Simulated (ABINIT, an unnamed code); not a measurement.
# GaSe (P6_3/mmc): modes at Γ and the response to a field

Which modes does GaSe (P6_3/mmc) have at the zone centre?

Calculated with ABINIT 10.8.3; DFT LDA, scalar-relativistic, plane waves, HGH norm-conserving pseudopotentials.

The database entry behind the starting cell differs from later determinations by our own check (a about 0.4 % short), so it need not match the best structure at ambient conditions.

## (1) The starting structure

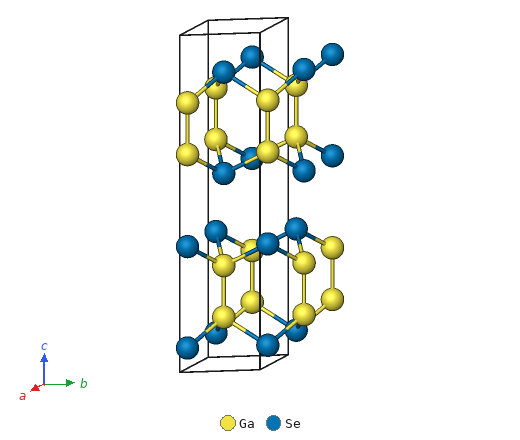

Start, viewed slightly off an axis; gallium yellow, selenium blue. 2×2×1 cells are drawn.

As a file:

```cif
data_structure
_symmetry_space_group_name_H-M 'P6_3/mmc'
_symmetry_Int_Tables_number 194
_cell_length_a 3.7169
_cell_length_b 3.7169
_cell_length_c 15.6996
_cell_angle_alpha 90.000
_cell_angle_beta 90.000
_cell_angle_gamma 120.000
_cell_volume 187.83
loop_
_atom_site_label
_atom_site_type_symbol
_atom_site_symmetry_multiplicity
_atom_site_Wyckoff_symbol
_atom_site_fract_x
_atom_site_fract_y
_atom_site_fract_z
_atom_site_occupancy
Ga1 Ga 4 f 0.33333 0.66667 0.17345 1
Se1 Se 4 f 0.33333 0.66667 0.59967 1
```

## (2) Relaxation

The harmonic expansion needs vanishing forces, and a free crystal bears no stress, so cell and atoms are brought to rest. Stress is more sensitive to the basis than forces are: the last 3 Ha under the cutoff are smoothed with ecutsm, and the cutoff is raised above that of the later runs.

The starting cell comes from a relaxation made beforehand in the unnamed code (LDA, PseudoDojo NC).

Input file relax.abi:

```
# relaxation
ionmov 2
optcell 2
dilatmx 1.08
ntime 40
tolmxf 1.0d-05
tolvrs 1.0d-14
prtwf 0
prtden 0
chksymtnons 0

# basis, mesh and filling
ecut 26.0
ecutsm 3.0
ixc 7
ngkpt 6 6 2
nshiftk 1
shiftk 0.0 0.0 0.0
istwfk *1
occopt 1
nband 18
nstep 100
diemac 9.0
prtebands 0
prtgsr 0
useylm 1

# cell and atoms
acell 3*1.0 Angstrom
rprim 
    3.716874007 0.0 0.0
    -1.858437004 3.218907313 0.0
    0.0 0.0 15.69958721
ntypat 2
znucl 31 34
natom 8
typat 1 1 1 1 2 2 2 2
xred 
    1/3 2/3 0.1734540858
    2/3 1/3 0.6734540858
    1/3 2/3 0.3265459142
    2/3 1/3 0.8265459142
    1/3 2/3 0.5996735581
    2/3 1/3 0.0996735581
    1/3 2/3 0.9003264419
    2/3 1/3 0.4003264419
pp_dirpath "./pseudo"
pseudos "Ga.hgh, Se.hgh"
```

Launch:

```bash
$ OMP_NUM_THREADS=1 mpirun -n 4 abinit relax.abi > relax.log
```

Numbers of over 12 decimals in the logs are rounded to 6 here.

relax.abo, the main output file:

```text
[banners, grids, parts of the stress and lines that vanish by symmetry left out]
- input  file    -> relax.abi
- output file    -> relax.abo
- root for input  files -> relaxi
[...]
Symmetries : space group P6_3/m m c (#194); Bravais hP (primitive hexag.)
[...]
mpw =       10142          nfft =      194400          nkpt =          14
[...]
== DATASET  1 ==================================================================
[...]
cutoff_energies: {ecut:  26.0, pawecutdg:  -1.0, }
[...]
Exchange-correlation functional for the present dataset will be:
  LDA: Perdew-Wang 92 LSD fit to Ceperley-Alder data - ixc=7
[...]
ETOT  1  -47.114163906856    -4.711E+01 2.646E-02 4.917E+02
 ETOT  2  -47.190810091457    -7.665E-02 2.308E-04 1.919E+02
 ETOT  3  -47.200798848292    -9.989E-03 8.527E-05 4.733E+00
 ETOT  4  -47.201107143562    -3.083E-04 7.336E-06 2.744E-01
 ETOT  5  -47.201119067652    -1.192E-05 6.271E-07 6.428E-03
[...]
At SCF step   12       vres2   =  4.03E-15 < tolvrs=  1.00E-14 =>converged.
[...]
sigma(1 1)=  7.53420140E-05  sigma(3 2)=  0.00000000E+00
  sigma(2 2)=  7.53420138E-05  sigma(3 1)=  0.00000000E+00
  sigma(3 3)=  8.66023995E-05  sigma(2 1)=  2.30501986E-13
[...]
convergence: {deltae: -7.319E-13, res2:  4.029E-15, residm:  2.345E-12, diffor: null, }
etotal    :  -4.72011195E+01
[...]
ETOT  1  -47.201782755951    -4.720E+01 1.057E-03 8.458E-01
[...]
At SCF step   11       vres2   =  5.06E-16 < tolvrs=  1.00E-14 =>converged.
[...]
sigma(1 1)=  5.99326875E-05  sigma(3 2)=  0.00000000E+00
  sigma(2 2)=  5.99326873E-05  sigma(3 1)=  0.00000000E+00
  sigma(3 3)=  6.97329624E-05  sigma(2 1)=  2.31248974E-13
[...]
convergence: {deltae:  9.237E-13, res2:  5.064E-16, residm:  2.256E-19, diffor: null, }
etotal    :  -4.72018888E+01
[...]
ETOT  1  -47.201676183176    -4.720E+01 1.553E-01 1.208E+01
[...]
At SCF step   11       vres2   =  4.05E-15 < tolvrs=  1.00E-14 =>converged.
[...]
sigma(1 1)= -3.74894401E-06  sigma(3 2)=  0.00000000E+00
  sigma(2 2)= -3.74894426E-06  sigma(3 1)=  0.00000000E+00
  sigma(3 3)= -1.93591135E-06  sigma(2 1)=  2.34018962E-13
[...]
convergence: {deltae: -1.421E-14, res2:  4.054E-15, residm:  5.686E-20, diffor: null, }
etotal    :  -4.72031818E+01
[...]
ETOT  1  -47.203178697068    -4.720E+01 2.275E-10 7.246E-01
[...]
At SCF step   10       vres2   =  3.85E-15 < tolvrs=  1.00E-14 =>converged.
[...]
sigma(1 1)= -5.94966323E-07  sigma(3 2)=  0.00000000E+00
  sigma(2 2)= -5.94966578E-07  sigma(3 1)=  0.00000000E+00
  sigma(3 3)= -9.14740376E-07  sigma(2 1)=  2.34170886E-13
[...]
convergence: {deltae:  3.553E-14, res2:  3.853E-15, residm:  2.745E-20, diffor: null, }
etotal    :  -4.72032100E+01
[...]
ETOT  1  -47.202990779469    -4.720E+01 8.597E-09 5.839E+00
[...]
sigma(1 1)=  2.85265812E-06  sigma(3 2)=  0.00000000E+00
  sigma(2 2)=  2.85265786E-06  sigma(3 1)=  0.00000000E+00
[...]
convergence: {deltae:  4.832E-13, res2:  1.532E-15, residm:  5.522E-20, diffor: null, }
etotal    :  -4.72032483E+01
[...]
ETOT  1  -47.203249005973    -4.720E+01 1.032E-04 3.357E-02
[...]
convergence: {deltae:  6.395E-14, res2:  4.046E-15, residm:  5.489E-19, diffor: null, }
etotal    :  -4.72032509E+01
[...]
ETOT  1  -47.203252609431    -4.720E+01 1.392E-07 6.613E-02
[...]
convergence: {deltae:  9.663E-13, res2:  3.617E-15, residm:  1.113E-20, diffor: null, }
etotal    :  -4.72032579E+01
[...]
ETOT  1  -47.203260510764    -4.720E+01 4.778E-09 7.706E-02
[...]
convergence: {deltae: -1.641E-12, res2:  6.826E-15, residm:  2.174E-20, diffor: null, }
etotal    :  -4.72032668E+01
[...]
ETOT  1  -47.203250055492    -4.720E+01 4.069E-09 5.187E-01
[...]
convergence: {deltae:  2.416E-13, res2:  2.850E-17, residm:  2.145E-21, diffor: null, }
etotal    :  -4.72032779E+01
[...]
ETOT  1  -47.203247245018    -4.720E+01 2.380E-09 7.816E-01
[...]
convergence: {deltae:  2.913E-13, res2:  4.097E-15, residm:  1.640E-20, diffor: null, }
etotal    :  -4.72032850E+01
[...]
ETOT  1  -47.203257937498    -4.720E+01 1.482E-09 6.654E-01
[...]
convergence: {deltae: -6.750E-13, res2:  5.297E-16, residm:  1.778E-21, diffor: null, }
etotal    :  -4.72032894E+01
[...]
ETOT  1  -47.203251684049    -4.720E+01 1.085E-09 9.146E-01
[...]
convergence: {deltae:  2.203E-13, res2:  8.263E-15, residm:  9.328E-20, diffor: null, }
etotal    :  -4.72032943E+01
[...]
ETOT  1  -47.203206627320    -4.720E+01 3.399E-09 2.079E+00
[...]
convergence: {deltae: -2.842E-14, res2:  2.709E-15, residm:  1.288E-20, diffor: null, }
etotal    :  -4.72033013E+01
[...]
ETOT  1  -47.203227908767    -4.720E+01 7.436E-09 1.802E+00
[...]
convergence: {deltae: -3.766E-13, res2:  1.730E-15, residm:  3.047E-20, diffor: null, }
etotal    :  -4.72033074E+01
[...]
ETOT  1  -47.203301911909    -4.720E+01 2.346E-09 1.930E-01
[...]
convergence: {deltae:  1.094E-12, res2:  1.303E-16, residm:  1.055E-20, diffor: null, }
etotal    :  -4.72033098E+01
[...]
ETOT  1  -47.203309094200    -4.720E+01 3.052E-07 1.849E-02
[...]
At SCF step    9       vres2   =  6.30E-16 < tolvrs=  1.00E-14 =>converged.
[...]
sigma(2 2)=  1.64621650E-07  sigma(3 1)=  0.00000000E+00
  sigma(3 3)=  8.82871258E-08  sigma(2 1)=  2.31182719E-13
[...]
convergence: {deltae: -3.482E-13, res2:  6.297E-16, residm:  3.451E-19, diffor: null, }
etotal    :  -4.72033101E+01
[...]
ETOT  1  -47.203309700479    -4.720E+01 3.199E-10 9.310E-03
[...]
ETOT  8  -47.203310145009    -8.242E-13 5.576E-19 1.821E-14
 ETOT  9  -47.203310145007     1.464E-12 4.493E-21 1.496E-15
 At SCF step    9       vres2   =  1.50E-15 < tolvrs=  1.00E-14 =>converged.
[...]
sigma(1 1)=  9.97095488E-09  sigma(3 2)=  0.00000000E+00
  sigma(2 2)=  9.97070338E-09  sigma(3 1)=  0.00000000E+00
  sigma(3 3)= -1.04647355E-08  sigma(2 1)=  2.31215486E-13
[...]
convergence: {deltae:  1.464E-12, res2:  1.496E-15, residm:  4.493E-21, diffor: null, }
etotal    :  -4.72033101E+01
[...]
At Broyd/MD step  17, gradients are converged :
[...]
sigma(1 1)=  9.97095488E-09  sigma(3 2)=  0.00000000E+00
  sigma(2 2)=  9.97070338E-09  sigma(3 1)=  0.00000000E+00
  sigma(3 3)= -1.04647355E-08  sigma(2 1)=  2.31215486E-13
[...]
- sigma(1 1)=  2.93355621E-04  sigma(3 2)=  0.00000000E+00
- sigma(2 2)=  2.93348221E-04  sigma(3 1)=  0.00000000E+00
- sigma(3 3)= -3.07883147E-04  sigma(2 1)=  6.80259446E-09
[...]
fcart     -4.8851297904E-28  8.7482351018E-29 -4.3010853346E-07
           strten      9.9709548821E-09  9.9707033760E-09 -1.0464735455E-08
================================================================================

[key lines of the parts left out:]
pressure_GPa:  -9.2940E-05
Total energy (etotal) [Ha]= -4.72033101450074E+01
```

Wall time 11 min (4 MPI ranks of Intel Xeon at 2.70GHz, shared host); 42 min of CPU time.

Relaxation path:

```tsv
step	energy less that of the first step (eV)	largest force (eV/Å)	volume (Å³)
1	0.0000	0.3026	187.83
2	-0.0209	0.2319	186.50
3	-0.0561	0.1435	181.40
4	-0.0569	0.1092	181.53
5	-0.0579	0.0206	181.49
6	-0.0580	0.0205	181.43
7	-0.0582	0.0194	181.32
8	-0.0584	0.0196	181.31
9	-0.0587	0.0222	181.46
10	-0.0589	0.0248	181.71
11	-0.0590	0.0255	181.95
12	-0.0592	0.0235	182.20
13	-0.0594	0.0193	182.53
14	-0.0595	0.0148	182.78
15	-0.0596	0.0051	182.81
16	-0.0596	0.0006	182.74
17	-0.0596	0.0001	182.72
```

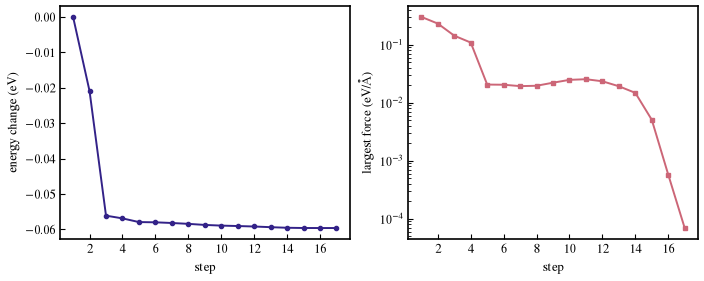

Energy and largest force along the relaxation.

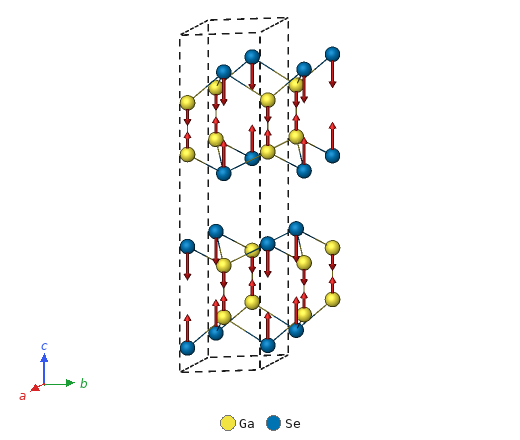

Displacements in the relaxation, exaggerated, measured against the changing cell; the longest in the cell stands for 0.03 Å. 2×2×1 cells are drawn.

```tsv
conventional cell, symmetrised	before	after	change
a (Å)	3.717	3.673	-1.2 %
b (Å)	3.717	3.673	-1.2 %
c (Å)	15.700	15.637	-0.4 %
volume (Å³/atom)	23.48	22.84	-2.7 %
```

The atoms that moved most (Å, as changes of fractional coordinates times the final cell):

```tsv
atom	dx	dy	dz	length
Se8	0.000	0.000	-0.033	0.033
Se5	0.000	0.000	0.033	0.033
Se6	0.000	0.000	0.033	0.033
Se7	0.000	0.000	-0.033	0.033
Ga3	0.000	0.000	-0.020	0.020
Ga4	0.000	0.000	-0.020	0.020
Ga2	0.000	0.000	0.020	0.020
Ga1	0.000	0.000	0.020	0.020
```

The relaxed structure:

```cif
data_structure
_symmetry_space_group_name_H-M 'P 1'
_symmetry_Int_Tables_number 1
_cell_length_a 3.6733
_cell_length_b 3.6733
_cell_length_c 15.6366
_cell_angle_alpha 90.000
_cell_angle_beta 90.000
_cell_angle_gamma 120.000
_cell_volume 182.72
loop_
_atom_site_label
_atom_site_type_symbol
_atom_site_fract_x
_atom_site_fract_y
_atom_site_fract_z
_atom_site_occupancy
Ga1 Ga 0.33333 0.66667 0.17475 1
Ga2 Ga 0.66667 0.33333 0.67475 1
Ga3 Ga 0.33333 0.66667 0.32525 1
Ga4 Ga 0.66667 0.33333 0.82525 1
Se5 Se 0.33333 0.66667 0.60180 1
Se6 Se 0.66667 0.33333 0.10180 1
Se7 Se 0.33333 0.66667 0.89820 1
Se8 Se 0.66667 0.33333 0.39820 1
```

This step gave:

| Property | Result |
| --- | --- |
| volume per atom | 22.84 Å³ |
| pressure | -9.29e-5 GPa |

The volume changes by -2.7 % from the cell with which this run began.

## (3) Ground state

The response is built on these wavefunctions, so the potential is converged far more tightly than an energy would need. The mesh is shifted off Γ, since shifted meshes converge sums over the zone faster.

Input file gs.abi:

```
# ground state
tolvrs 1.0d-16
prtden 1
prtwf 1

# basis, mesh and filling
ecut 20.0
ixc 7
ngkpt 6 6 2
nshiftk 1
shiftk 0.0 0.0 0.5
istwfk *1
occopt 1
nband 18
nstep 100
diemac 9.0
prtebands 0
prtgsr 0
useylm 1

# cell and atoms
acell 3*1.0 Angstrom
rprim 
    3.673323943 0.0 0.0
    -1.836661972 3.181191851 0.0
    0.0 0.0 15.6365625
ntypat 2
znucl 31 34
natom 8
typat 1 1 1 1 2 2 2 2
xred 
    1/3 2/3 0.1747530576
    2/3 1/3 0.6747530576
    1/3 2/3 0.3252469424
    2/3 1/3 0.8252469424
    1/3 2/3 0.6017967424
    2/3 1/3 0.1017967423
    1/3 2/3 0.8982032576
    2/3 1/3 0.3982032576
pp_dirpath "./pseudo"
pseudos "Ga.hgh, Se.hgh"
```

Launch:

```bash
$ OMP_NUM_THREADS=1 mpirun -n 4 abinit gs.abi > gs.log
```

gs.abo, the main output file:

```text
[banners, grids, parts of the stress and lines that vanish by symmetry left out]
- input  file    -> gs.abi
- output file    -> gs.abo
- root for input  files -> gsi
[...]
Symmetries : space group P6_3/m m c (#194); Bravais hP (primitive hexag.)
[...]
mpw =        5286          nfft =      108000          nkpt =           7
[...]
== DATASET  1 ==================================================================
[...]
cutoff_energies: {ecut:  20.0, pawecutdg:  -1.0, }
[...]
Exchange-correlation functional for the present dataset will be:
  LDA: Perdew-Wang 92 LSD fit to Ceperley-Alder data - ixc=7
[...]
ETOT  1  -47.135684455576    -4.714E+01 2.008E-02 2.146E+02
 ETOT  2  -47.187102608870    -5.142E-02 2.023E-05 8.355E+01
 ETOT  3  -47.194658298224    -7.556E-03 6.932E-05 2.595E+00
 ETOT  4  -47.194953320457    -2.950E-04 2.507E-06 1.548E-01
 ETOT  5  -47.194964600932    -1.128E-05 1.017E-07 3.576E-03
[...]
ETOT 12  -47.194965021960    -6.821E-13 5.892E-18 7.301E-16
 ETOT 13  -47.194965021959     9.166E-13 4.980E-19 1.391E-17
 At SCF step   13       vres2   =  1.39E-17 < tolvrs=  1.00E-16 =>converged.
[...]
sigma(1 1)=  3.03363225E-05  sigma(3 2)=  0.00000000E+00
  sigma(2 2)=  3.03363225E-05  sigma(3 1)=  0.00000000E+00
  sigma(3 3)=  3.18361633E-05  sigma(2 1)=  2.38722664E-13
[...]
convergence: {deltae:  9.166E-13, res2:  1.391E-17, residm:  4.980E-19, diffor: null, }
etotal    :  -4.71949650E+01
[...]
sigma(1 1)=  3.03363225E-05  sigma(3 2)=  0.00000000E+00
  sigma(2 2)=  3.03363225E-05  sigma(3 1)=  0.00000000E+00
  sigma(3 3)=  3.18361633E-05  sigma(2 1)=  2.38722664E-13
[...]
- sigma(1 1)=  8.92525423E-01  sigma(3 2)=  0.00000000E+00
- sigma(2 2)=  8.92525422E-01  sigma(3 1)=  0.00000000E+00
- sigma(3 3)=  9.36652261E-01  sigma(2 1)=  7.02346326E-09
[...]
fcart     -6.2064179921E-28 -6.7186445605E-28  4.9457587575E-05
           strten      3.0336322518E-05  3.0336322487E-05  3.1836163277E-05
================================================================================

[key lines of the parts left out:]
pressure_GPa:  -9.0723E-01
```

Elapsed: 15 s, on 4 MPI ranks; 60 s of CPU time.

Numbers from this step:

| Item | Value |
| --- | --- |
| pressure | -0.9072 GPa |

The cell stands at -0.91 GPa: the relaxation ran with a smoothed and higher cutoff and on another k mesh.

## (4) The gap at rest

Empty bands on the ground state's density check that the gap assumed so far is there in this cell.

Input file gap.abi:

```
# empty bands on the ground state's density
iscf -2
getden_filepath "gso_DEN"
tolwfr 1.0d-12
nbdbuf 2
prtwf 0

# basis, mesh and filling
ecut 20.0
ixc 7
ngkpt 6 6 2
nshiftk 1
shiftk 0.0 0.0 0.0
istwfk *1
occopt 1
nband 22
nstep 100
diemac 9.0
prtebands 0
prtgsr 0
useylm 1

# cell and atoms
acell 3*1.0 Angstrom
rprim 
    3.673323943 0.0 0.0
    -1.836661972 3.181191851 0.0
    0.0 0.0 15.6365625
ntypat 2
znucl 31 34
natom 8
typat 1 1 1 1 2 2 2 2
xred 
    1/3 2/3 0.1747530576
    2/3 1/3 0.6747530576
    1/3 2/3 0.3252469424
    2/3 1/3 0.8252469424
    1/3 2/3 0.6017967424
    2/3 1/3 0.1017967423
    1/3 2/3 0.8982032576
    2/3 1/3 0.3982032576
pp_dirpath "./pseudo"
pseudos "Ga.hgh, Se.hgh"
```

Launch:

```bash
$ OMP_NUM_THREADS=1 mpirun -n 4 abinit gap.abi > gap.log
```

gap.abo, the main output file:

```text
[banners, grids, parts of the stress and lines that vanish by symmetry left out]
- input  file    -> gap.abi
- output file    -> gap.abo
- root for input  files -> gapi
[...]
Symmetries : space group P6_3/m m c (#194); Bravais hP (primitive hexag.)
[...]
mpw =        5295          nfft =      108000          nkpt =          14
[...]
== DATASET  1 ==================================================================
[...]
cutoff_energies: {ecut:  20.0, pawecutdg:  -1.0, }
[...]
Exchange-correlation functional for the present dataset will be:
  LDA: Perdew-Wang 92 LSD fit to Ceperley-Alder data - ixc=7
[...]
-outvars: echo values of variables after computation
            acell      1.8897261259E+00  1.8897261259E+00  1.8897261259E+00 Bohr
================================================================================
```

The job ended after 16 s (4 MPI ranks; 63 s of CPU time).

Read from the output:

```
gap on the k-mesh : 1.094 eV
```

In this cell the gap on the mesh is 1.1 eV, indirect (smallest direct 1.2 eV), so fixed occupations hold.

(Continued in part 2 of 2.)

[Host names and launcher messages were left out of these logs when they were recorded.]

[Logs are printed without paths, hosts, clocks, repeated set-up lines and the standing remarks that a program may print on its own settings, such as how far it seeks lower states.]

[Hosts, paths, dates, database ids (printed as entryN), source tags and the programs' standing remarks are cut or masked in the printed files.]
